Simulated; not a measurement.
**LuTe: spin Hall conductivity from Wannier functions**

Aim: the intrinsic spin Hall conductivity of LuTe and its change with filling.

Calculated with an electronic-structure code; PBE, plane waves, spinors with spin–orbit coupling; Wannier interpolation.

## 1. The structure

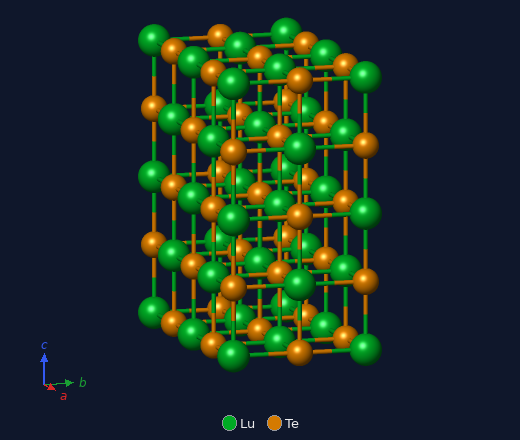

The starting structure, seen slightly off an axis (lutetium green, tellurium orange). 2×1×2 cells are drawn. This picture shows the conventional cell, with its axes. Some periodic images of atoms are drawn too.

Structure file:

```cif
data_structure
_symmetry_space_group_name_H-M 'P 1'
_symmetry_Int_Tables_number 1
_cell_length_a 4.2151
_cell_length_b 4.2151
_cell_length_c 4.2151
_cell_angle_alpha 60.000
_cell_angle_beta 60.000
_cell_angle_gamma 60.000
_cell_volume 52.95
loop_
_atom_site_label
_atom_site_type_symbol
_atom_site_fract_x
_atom_site_fract_y
_atom_site_fract_z
_atom_site_occupancy
Lu1 Lu 0.00000 0.00000 0.00000 1
Te2 Te 0.50000 0.50000 0.50000 1
```

The cell is taken from the Crystallography Open Database. 

## 2. Self-consistent run

Without spin–orbit coupling the spin Hall conductivity of a non-magnetic crystal vanishes, so the run uses two-component states. It also sets the energy scale for the windows of the Wannier step. A path through the zone is solved too, as a test for the model.

The input, input.yaml:

```yaml
crystal:
  lattice:
    - [0.0, 2.9805, 2.9805]
    - [2.9805, 0.0, 2.9805]
    - [2.9805, 2.9805, 0.0]
  atoms:
    - { symbol: Lu, position: [0.0, 0.0, 0.0] }
    - { symbol: Te, position: [0.5, 0.5, 0.5] }
kpoints:
  mp_grid: { grid: [6, 6, 6] }
  band_path:
    path:
      - [0.0, 0.0, 0.0]
      - [0.5, 0.0, 0.5]
      - [0.625, 0.25, 0.625]
      - [0.375, 0.375, 0.75]
      - [0.0, 0.0, 0.0]
      - [0.5, 0.5, 0.5]
    npoints: 15
scf:
  occupations: { method: fermi_dirac, width: 0.05 }
  n_extra_bands: 13
  max_iter: 120
hamiltonian:
  xc: pbe
magnetization:
  noncollinear: true
  spin_orbit: true
output:
  write_bands: true
  eigenvalues: true
checkpoint:
  write: ck
```

Command:

```
$ dft run input.yaml --threads 2 --pin off --max-ram 5120MiB --backend cpu --events-out ev --progress --plain --runs-dir out
```

Numbers of over 12 decimals in the logs are rounded to 6 here.

The log of the run:

```text
scf.n_extra_bands = 13 over 41 filled bands (N_el = 41.0): the run solves 54 bands
Engine: dft, x86_64-unknown-linux-gnu
Pseudopotentials: kind: paw_fr
Pseudopotential: Lu, paw_fr, valence charge 25, recommended cutoff 420 eV (normal), Lu.paw#standard-fr
Pseudopotential: Te, paw_fr, valence charge 16, recommended cutoff 420 eV (normal), Te.paw#standard-fr
Functional definition: PBE
  parameter kappa = 0.804
  parameter beta = 0.066725
  exchange = pbe_x(kappa = kappa, mu = beta*pi^2/3)
  correlation = pbe_c(beta = beta)
non-collinear run that drives no moment, with spin-orbit: no starting moment large enough to seed its density (crystal.atoms[].spin), no starting occupations that ask for one, no magnetisation constraint and no magnetic field, so the semilocal B_xc is pinned to zero
Crystal: 2 atoms, lattice volume = 52.954 Å³
Basis set: ecut = 420 eV, 1037 PW (Γ)
Bands: 54, of which v1, the nominal top of the filled ones, is band 41 counted from 1 (40 counted from 0)
Symmetry: 48 space group operations + 48 with time reversal
Magnetic group: BNS 225.117 (UNI 1619), of the structure as read, at distance tolerance 3.8e-5 Å
k-points: 16 of 216
Projection manifold: j_resolved (fully-relativistic pseudo-atomic orbitals)
Non-local potential: Lu, projectors of the file, l = 0: 3, l = 1: 4, l = 2: 4, l = 3: 6
Non-local potential: Te, projectors of the file, l = 0: 2, l = 1: 4, l = 2: 4, l = 3: 4
PAW form: soft (Blöchl's): semilocal exchange-correlation on the pseudo side does not see the compensation charge
PAW one-centre angular grid: Lu, 590 points (default); XC on 64 Gauss nodes
PAW one-centre angular grid: Te, 590 points (default); XC on 64 Gauss nodes
Initial density: superposition of atomic densities (chi_scale 0.1, normalization cell, long waves kept (reshape's long-wave potential 0.00 eV rms))
Initial wavefunctions: pseudopotential atomic-orbital guess
Functional: x = pbe(κ = 0.804, μ = 0.219515), c = pbe(β = 0.066725)
SCF iter   1: F=—  HF=-21735.253479 eV  |F-HF|=—  |Δ(HF+E_count)|=         —  Δρ=5.50e-2  dr2=2.66e0  dr2_m=0.00e0 (ungated)  ethr=3.10e-3  |M|=0.00e0 ∫|m|=0.00e0 μB  |m|>n=0.0e0 m-floor=0.0e0 τ_xc=0.0e0  β_m=0.30  ⟨swp⟩=9.4  Hψ=2533  notcnv=0  defer=6
preconditioner: auto → Kerker (q_TF=auto, 2.614 Å⁻¹)  [metal: Δε(μ)=0.040 eV  Ē_g=10.406 eV  σ=0.050 eV  W_gap=0.20  n_scr=14 (ndim 8)  ℏωp=24.5 eV  f_vac=0.000  D(μ)=2.22/eV (n_scr^D=14)]
spin=Noncollinear: Kerker preconditioning applied to the charge; magnetization (m_x, m_y, m_z) channels mix plain (no charge-response kernel on spin).
SCF iter   2: F=—  HF=-21734.749642 eV  |F-HF|=—  |Δ(HF+E_count)|=   5.04e-1  Δρ=3.72e-2  dr2=1.27e0  dr2_m=0.00e0 (ungated)  ethr=3.10e-3  |M|=0.00e0 ∫|m|=0.00e0 μB  |m|>n=0.0e0 m-floor=0.0e0 τ_xc=0.0e0  β_m=0.52  ⟨swp⟩=2.9  Hψ=832  notcnv=0  defer=48
SCF iter   3: F=—  HF=-21734.354642 eV  |F-HF|=—  |Δ(HF+E_count)|=   3.95e-1  Δρ=1.60e-2  dr2=2.07e-1  dr2_m=0.00e0 (ungated)  ethr=3.10e-3  |M|=0.00e0 ∫|m|=0.00e0 μB  |m|>n=0.0e0 m-floor=0.0e0 τ_xc=0.0e0  β_m=0.45  ⟨swp⟩=2.9  Hψ=813  notcnv=0  defer=42
SCF iter   4: F=—  HF=-21734.280767 eV  |F-HF|=—  |Δ(HF+E_count)|=   7.39e-2  Δρ=5.22e-3  dr2=7.09e-3  dr2_m=0.00e0 (ungated)  ethr=5.05e-4  |M|=0.00e0 ∫|m|=0.00e0 μB  |m|>n=0.0e0 m-floor=0.0e0 τ_xc=0.0e0  β_m=0.72  ⟨swp⟩=3.9  Hψ=995  notcnv=0  defer=42
SCF iter   5: F=—  HF=-21734.300865 eV  |F-HF|=—  |Δ(HF+E_count)|=   2.01e-2  Δρ=5.69e-3  dr2=1.72e-2  dr2_m=0.00e0 (ungated)  ethr=1.73e-5  |M|=0.00e0 ∫|m|=0.00e0 μB  |m|>n=0.0e0 m-floor=0.0e0 τ_xc=0.0e0  β_m=0.67  ⟨swp⟩=3.2  Hψ=1221  notcnv=0  defer=40
SCF iter   6: F=—  HF=-21734.289758 eV  |F-HF|=—  |Δ(HF+E_count)|=   1.11e-2  Δρ=1.01e-3  dr2=3.73e-4  dr2_m=0.00e0 (ungated)  ethr=1.73e-5  |M|=0.00e0 ∫|m|=0.00e0 μB  |m|>n=0.0e0 m-floor=0.0e0 τ_xc=0.0e0  β_m=0.80  ⟨swp⟩=2.4  Hψ=854  notcnv=0  defer=40
SCF iter   7: F=—  HF=-21734.289368 eV  |F-HF|=—  |Δ(HF+E_count)|=   3.90e-4  Δρ=2.86e-4  dr2=3.40e-5  dr2_m=0.00e0 (ungated)  ethr=9.09e-7  |M|=0.00e0 ∫|m|=0.00e0 μB  |m|>n=0.0e0 m-floor=0.0e0 τ_xc=0.0e0  β_m=0.90  ⟨swp⟩=2.6  Hψ=887  notcnv=0  defer=40
SCF iter   8: F=—  HF=-21734.289376 eV  |F-HF|=—  |Δ(HF+E_count)|=   8.96e-6  Δρ=1.44e-4  dr2=7.58e-6  dr2_m=0.00e0 (ungated)  ethr=8.29e-8  |M|=0.00e0 ∫|m|=0.00e0 μB  |m|>n=0.0e0 m-floor=0.0e0 τ_xc=0.0e0  β_m=0.95  ⟨swp⟩=2.4  Hψ=744  notcnv=0  defer=40
SCF iter   9: F=—  HF=-21734.289375 eV  |F-HF|=—  |Δ(HF+E_count)|=   1.39e-6  Δρ=3.47e-5  dr2=5.27e-7  dr2_m=0.00e0 (ungated)  ethr=1.85e-8  |M|=0.00e0 ∫|m|=0.00e0 μB  |m|>n=0.0e0 m-floor=0.0e0 τ_xc=0.0e0  β_m=0.98  ⟨swp⟩=2.6  Hψ=758  notcnv=0  defer=40
SCF iter  10: F=-21734.289375 eV  HF=-21734.289375 eV  |F-HF|=9.44e-9  |Δ(HF+E_count)|=   2.03e-7  Δρ=4.68e-6  dr2=1.57e-8  dr2_m=0.00e0 (ungated)  ethr=2.44e-10  |M|=0.00e0 ∫|m|=0.00e0 μB  |m|>n=0.0e0 m-floor=0.0e0 τ_xc=0.0e0  ⟨swp⟩=12.6  Hψ=2339  notcnv=0
SCF 1 converged in 10 iterations: F = -21734.289375 eV  dr2 = 1.57e-8
  greatest PAW one-centre occupation: 0.998 electrons in one spin orbital (limit 2), on the Lu atom at site 0 (counted from 0), in its partial waves of l = 0
NSCF: frozen V_eff on 76 k-points
SCF converged after 10 iterations
Magnetization: |M| = 0.0000 μB,  M = (+0.0000, +0.0000, +0.0000) μB
Absolute magnetization: 0.0000 μB (∫|m|)
  site 0: m = (+0.0000, +0.0000, +0.0000) μB, |m| = 0.0000 μB  (R = 1.23 Å)
  site 1: m = (+0.0000, +0.0000, +0.0000) μB, |m| = 0.0000 μB  (R = 1.23 Å)
Free energy (F): -21734.289375 eV
Harris-Foulkes:  -21734.289375 eV  (|F-HF|=9.44e-9)
Internal energy: -21734.277976 eV  (E = F + TS)
E sigma→0 (E₀):  -21734.283675 eV
Entropy (-TS):   -0.011399 eV (-5.700 meV/atom)
Fermi energy:    15.093586 eV
--- Per-component energies (eV) ---
  E_band       = -189.924942
  E_kinetic    = 603.896900
  E_local      = -7875.614838  (includes V_loc(G=0)·N_el)
  E_nonlocal   = 266.068214
  E_hartree    = 3605.087299
  E_xc         = -344.550527
  E_vxc        = -365.402982  (∫ρ·V_xc dr)
  E_paw        = -12057.494387  (= ΣΔE_a)
  E_vpaw       = -29.043721  (= ΣTr[D̂ρ^β])
  E_aug_tail   = -0.000115  (compensation charges beyond the density's cutoff)
  E_ewald      = -5931.670523
  E_smearing   = -0.011399  (= −TS)
  E_closure    = 0.000000  (closes the sum)
  Σ components = -21734.289375   (vs F -21734.289375, Δ=0.00e0)
--- Band table (eV; the first three rows and the last of 16) ---
  k-point 0: bands = [... 37 lower, 13.2557, 13.2557, 13.2557, 14.7743, 14.7743, 14.7743, 14.7743, 14.9514, ... 9 higher]
  k-point 1: bands = [... 37 lower, 11.9103, 12.2823, 12.2823, 15.0671, 15.0671, 15.2844, 15.2844, 15.3429, ... 9 higher]
  k-point 2: bands = [... 37 lower, 10.8939, 11.2698, 11.2698, 15.5446, 15.5446, 16.3126, 16.3126, 16.3139, ... 9 higher]
  k-point 15: bands = [... 37 lower, 10.2385, 10.6167, 10.6167, 14.7567, 14.7567, 15.9415, 15.9415, 17.1751, ... 9 higher]
```

Elapsed: 6.9 s, on 2 threads of AMD EPYC 9R45, shared host; peak memory 0.63 GiB; 13 s of CPU time.

In the SCF lines HF is the Harris–Foulkes energy and dr2 the Hartree energy of the density residual, in eV; the loop may stop once dr2 is under the threshold and the program's other checks hold. Hψ counts applications of the Hamiltonian.

Read from the output:

```yaml
fermi_energy: 15.09 eV
```

The electronic bands at the labelled points (eV, zero at the Fermi level; # counts the bands kept):

| point | #15 | #16 | #17 | #18 | #19 | #20 | #21 | #22 |
| --- | --- | --- | --- | --- | --- | --- | --- | --- |
| Γ | -0.32 | -0.32 | -0.32 | -0.32 | -0.14 | -0.14 | 0.50 | 0.50 |
| X | -2.09 | -2.09 | 0.19 | 0.19 | 1.53 | 1.53 | 2.88 | 2.88 |
| U | -0.67 | -0.67 | 1.68 | 1.68 | 2.39 | 2.39 | 2.70 | 2.70 |
| K | -0.67 | -0.67 | 1.68 | 1.68 | 2.39 | 2.39 | 2.70 | 2.70 |
| Γ | -0.32 | -0.32 | -0.32 | -0.32 | -0.14 | -0.14 | 0.50 | 0.50 |
| L | 1.45 | 1.45 | 1.85 | 1.85 | 2.09 | 2.09 | 2.20 | 2.20 |

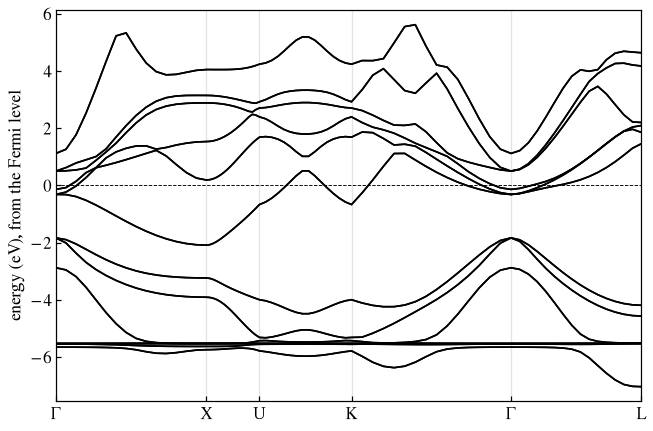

Electronic bands along the path.

The run, held to time reversal, converged; its Fermi energy lies at 15.09 eV on this program's zero.

## 3. The Wannier set

The dense sums are done on a tight-binding model made from this coarse mesh. The frozen window covers the Fermi energy, where the model has to be best; the outer window reaches high to give the trial orbitals states to project on.

Trial orbitals: Lu 6s, Lu 5d, Lu 4f, Te 5s and Te 5p (34 spinor functions). The windows are counted from the Fermi energy of the run before: outer to 10.6 eV above it, frozen to 0.8 eV.

input.yaml, the sections that differ from step 2:

```yaml
kpoints:
  mp_grid: { grid: [6, 6, 6] }
checkpoint:
  read: ck
output:
  wannier:
    kmesh: [4, 4, 4]
    projections:
      - { species: Lu, l: s, shell: 6 }
      - { species: Lu, l: d, shell: 5 }
      - { species: Lu, l: f, shell: 4 }
      - { species: Te, l: s, shell: 5 }
      - { species: Te, l: p, shell: 5 }
    seedname: w
    disentanglement: { window: [1.07, 25.71], frozen_window: [1.07, 15.86] }
# crystal, scf, hamiltonian, magnetization: as in step 2
```

The log of the run:

```text
Lu: projections on atomic orbitals take those of the free atom [Kr 4d10] 4f14 5s2 5p6 5d1 6s2, of charge +0.00 (hamiltonian.pseudopotentials.projection_atoms); the dataset's partial waves leave at most 6.8e-7 of an orbital's norm unspanned inside its sphere
[...]
Crystal: 2 atoms, lattice volume = 52.954 Å³
Basis set: ecut = 420 eV, 1037 PW (Γ)
Bands: 54, of which v1, the nominal top of the filled ones, is band 41 counted from 1 (40 counted from 0)
Symmetry: 48 space group operations + 48 with time reversal
[...]
k-points: 16 of 216
Projection manifold: j_resolved (fully-relativistic pseudo-atomic orbitals)
[...]
Stability of the state it starts from, as read at its close in the noncollinear treatment: not read negative (Ritz values of 1 − χ₀K, real part plus size of imaginary part, from 0.95 to 0.99, by its mixing steps under the symmetry group of the SCF that read it)
[...]
iter 1 solved again at ethr=2.95e-8 eV; its pass at ethr=3.10e-3 eV (dr2=1.21e-5 eV) is discarded
[...]
SCF iter   2: F=-21734.289375 eV  HF=-21734.289375 eV  |F-HF|=2.44e-9  |Δ(HF+E_count)|=   2.97e-6  Δρ=3.40e-6  dr2=8.73e-9  dr2_m=0.00e0 (ungated)  ethr=4.06e-11  |M|=0.00e0 ∫|m|=0.00e0 μB  |m|>n=0.0e0 m-floor=0.0e0 τ_xc=0.0e0  ⟨swp⟩=8.7  Hψ=2326  notcnv=0
SCF 1 converged in 2 iterations: F = -21734.289375 eV  dr2 = 8.73e-9
[...]
NSCF: frozen V_eff on 11 k-points
the Wannier pass solved 11 of the 64 points of its mesh, and has the states at the others by symmetry: states obtained by the crystal's operations at points that were solved too leave a residual of 7.95e-13 eV (read by the count's bands and the next), within 6.67e-6 eV
[...]
SCF converged after 2 iterations
Magnetization: |M| = 0.0000 μB,  M = (+0.0000, +0.0000, +0.0000) μB
Absolute magnetization: 0.0000 μB (∫|m|)
  site 0: m = (+0.0000, +0.0000, +0.0000) μB, |m| = 0.0000 μB  (R = 1.23 Å)
  site 1: m = (+0.0000, +0.0000, +0.0000) μB, |m| = 0.0000 μB  (R = 1.23 Å)
Free energy (F): -21734.289375 eV
[...]
Internal energy: -21734.277976 eV  (E = F + TS)
E sigma→0 (E₀):  -21734.283675 eV
Entropy (-TS):   -0.011399 eV (-5.700 meV/atom)
Fermi energy:    15.093584 eV
[...]
--- Band table (eV; the first three rows and the last of 16) ---
  k-point 0: bands = [... 37 lower, 13.2557, 13.2557, 13.2557, 14.7743, 14.7743, 14.7743, 14.7743, 14.9514, ... 9 higher]
  k-point 1: bands = [... 37 lower, 11.9103, 12.2824, 12.2824, 15.0671, 15.0671, 15.2844, 15.2844, 15.3429, ... 9 higher]
  k-point 2: bands = [... 37 lower, 10.8939, 11.2698, 11.2698, 15.5446, 15.5446, 16.3126, 16.3126, 16.3138, ... 9 higher]
  k-point 15: bands = [... 37 lower, 10.2385, 10.6167, 10.6167, 14.7567, 14.7567, 15.9415, 15.9415, 17.1751, ... 9 higher]
```

Wall time 6.9 s (2 threads); peak memory 0.71 GiB; 12 s of CPU time.

The run wrote the overlaps, projections and energies for the next step.

## 4. What came out

| Quantity | Value |
| --- | --- |
| Hall conductivities | none obtained |

What this shows: No Hall value is taken from this chain: it ended before the sums over the zone.

[Logs and program files are shortened in this print: banners, set-up blocks, solver, clock and traceback lines can be left out without a mark of their own.]

[Logs are printed without paths, hosts, clocks, repeated set-up lines and the standing remarks that a program may print on its own settings, such as how far it seeks lower states.]

[Hosts, paths, dates, database ids (printed as entryN), source tags and the programs' standing remarks are cut or masked in the printed files.]

[Where a cell is said to come from a database of computed structures, the database is the Materials Project.]

[Lattice constants of own cells that a recipe calls measured were typed without a cited source.]
